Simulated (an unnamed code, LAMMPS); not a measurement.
# Amorphous Hg32S32 (64 atoms), the geometry as built

64 atoms (32 Hg, 32 S) placed at random at 7.5 g/cm³, melted at 2500 K for 10 ps at fixed volume with the Stillinger-Weber II-VI potential (Zhou et al., Phys. Rev. B 88, 085309 (2013)). Quenched from 2500 K to 500 K at 20 K/ps and fixed volume, held 5 ps.

Calculated values (unnamed code, Kohn-Sham DFT, PBE, PAW (set soft_2, large core), plane waves; cutoff 420 eV, Γ point, gaussian smearing of 0.025 eV; density 7.50 g/cm³) for the geometry as built.

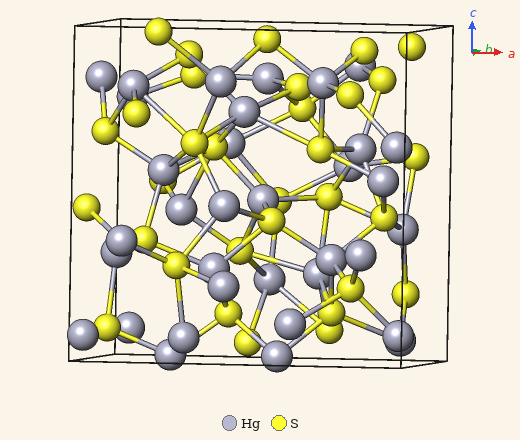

The structure (mercury light grey, sulfur yellow). Bonds to atoms that aren't drawn are left out. Some periodic images of atoms are drawn too.

Cell vectors (Å):

```
11.813 0.000 0.000
0.000 11.813 0.000
0.000 0.000 11.813
```

Positions in Å, forces in eV/Å:

```tsv
atom	x	y	z	fx	fy	fz
Hg1	10.183	0.906	3.923	0.445	-0.507	0.343
Hg2	11.426	0.687	7.753	0.261	0.157	-0.366
Hg3	5.048	1.292	9.930	-0.089	0.200	-0.003
Hg4	8.579	5.010	3.644	-0.541	0.781	-0.044
Hg5	10.513	3.972	6.477	-0.510	-0.624	-0.038
Hg6	0.787	9.521	9.140	0.556	-0.150	0.122
Hg7	11.157	3.908	1.036	-0.026	0.557	-0.822
Hg8	6.588	5.861	0.185	-0.227	0.380	-0.114
Hg9	5.643	9.057	9.886	0.106	0.082	0.347
Hg10	2.680	6.696	0.148	0.726	0.157	-0.342
Hg11	0.733	6.483	3.725	0.137	0.033	0.352
Hg12	5.408	4.892	8.796	0.118	0.172	-0.038
Hg13	10.541	9.019	4.665	0.278	0.105	0.115
Hg14	1.790	0.108	4.281	0.554	-0.006	0.259
Hg15	7.585	9.009	3.053	-0.294	-0.707	-0.102
Hg16	10.630	8.217	0.776	-0.869	0.308	-0.265
Hg17	0.487	0.009	0.942	0.197	0.157	0.064
Hg18	8.382	3.469	9.903	0.655	0.120	-0.730
Hg19	1.700	3.095	9.675	-0.312	-0.353	0.116
Hg20	2.589	4.798	6.690	0.227	0.462	-0.708
Hg21	0.087	6.482	9.891	-0.584	-0.345	-0.092
Hg22	2.782	8.130	5.227	-0.211	0.090	-0.376
Hg23	5.839	7.005	5.650	0.212	0.393	0.058
Hg24	4.075	10.826	7.538	-0.025	0.307	-0.460
Hg25	9.247	7.133	7.507	-0.385	0.052	0.251
Hg26	3.735	2.450	0.858	-0.446	0.170	-0.359
Hg27	4.432	4.862	3.254	0.029	0.518	-0.091
Hg28	5.122	2.219	5.527	0.321	-0.092	0.450
Hg29	8.663	10.866	10.361	0.257	-0.412	0.183
Hg30	7.614	1.695	1.427	0.289	0.024	-0.403
Hg31	5.455	11.797	2.749	-0.510	-0.551	-0.008
Hg32	8.295	11.284	6.810	-0.097	-0.184	-0.281
S33	6.563	11.416	8.812	-0.760	-0.617	0.270
S34	4.679	6.968	1.634	0.013	-0.346	0.321
S35	0.264	2.002	5.382	-1.001	0.018	0.848
S36	11.712	2.076	11.273	0.295	-0.369	0.435
S37	4.995	9.816	0.565	-0.120	0.737	-0.173
S38	3.467	4.478	10.789	-0.012	-0.446	0.653
S39	9.562	2.987	2.697	-0.631	-0.709	-0.429
S40	7.740	10.882	1.031	-0.180	0.226	0.429
S41	8.171	4.681	7.538	0.584	-0.267	-0.045
S42	7.924	8.773	5.773	-0.117	-0.339	-0.297
S43	2.966	0.120	11.672	0.388	-0.065	0.112
S44	3.948	2.803	7.712	1.128	0.255	0.347
S45	6.500	4.478	4.986	-0.781	0.065	-0.332
S46	9.572	5.330	11.027	0.788	-0.232	0.382
S47	7.027	7.003	9.663	-0.518	-0.553	0.080
S48	3.122	8.352	9.986	-1.289	0.344	-0.231
S49	0.507	4.741	8.021	0.149	0.128	0.973
S50	0.459	6.381	1.064	-0.318	-0.433	0.682
S51	10.481	10.502	2.359	0.576	0.057	-0.005
S52	10.822	9.895	7.210	-0.479	0.163	-0.252
S53	4.759	9.108	3.798	0.154	-0.514	-0.255
S54	6.413	3.166	11.412	-0.260	-0.599	0.731
S55	1.809	10.325	6.199	0.644	-0.125	-0.171
S56	9.662	1.242	9.552	0.125	-0.130	-0.712
S57	2.184	0.481	8.763	-0.811	-0.446	0.345
S58	9.798	8.464	9.930	0.404	0.811	0.549
S59	5.740	11.543	5.517	0.496	0.517	-0.100
S60	8.371	6.751	1.749	0.179	0.814	0.616
S61	2.003	4.315	4.238	0.507	0.166	-0.175
S62	3.510	1.836	3.414	0.272	-0.379	-0.713
S63	4.096	6.744	7.500	-0.274	0.265	-0.658
S64	10.266	6.161	5.141	0.608	0.712	-0.241
```

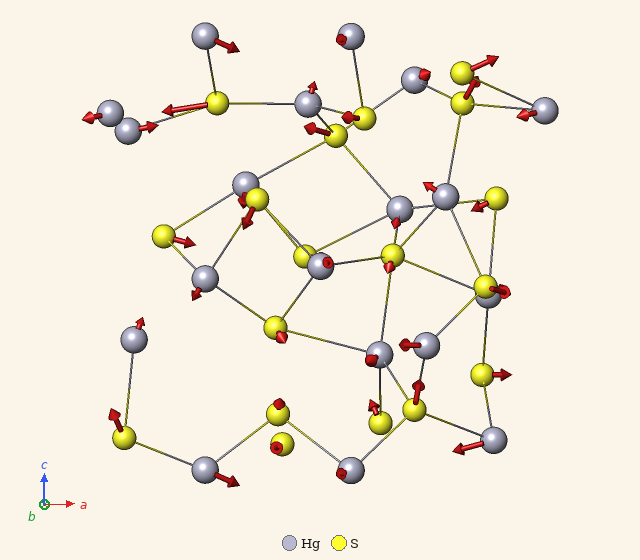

The forces as arrows, the longest 1.35 eV/Å. Drawn is a slice 7 Å thick, seen along the normal of the ac plane. Bonds to atoms that aren't drawn are left out.

The quench rate of 20 K/ps is many orders above laboratory rates, so the cell is likely richer in defects and strain than a real sample. The force components of 0.43 eV/Å r.m.s. hold both thermal displacement and the mismatch between the potential that made the cell and DFT. The network of bonds at the start is that of the classical potential that made the cell, and needn't be the one that DFT or experiment would give. Only the Γ point is sampled, in a cell whose shortest periodic width is 12 Å.

The r.m.s. force component is 0.431 eV/Å; the longest force, 1.35 eV/Å, acts on S48.

Cost of the run (unnamed code, SCF, PBE, HgS, 64 atoms, k-mesh 1×1×1, cutoff 420 eV): 17 s of wall time on 4 threads of Arm Neoverse V2, shared host.

[Logs are printed without paths, hosts, clocks, repeated set-up lines and the standing remarks that a program may print on its own settings, such as how far it seeks lower states.]

[Hosts, paths, dates, database ids (printed as entryN), source tags and the programs' standing remarks are cut or masked in the printed files.]
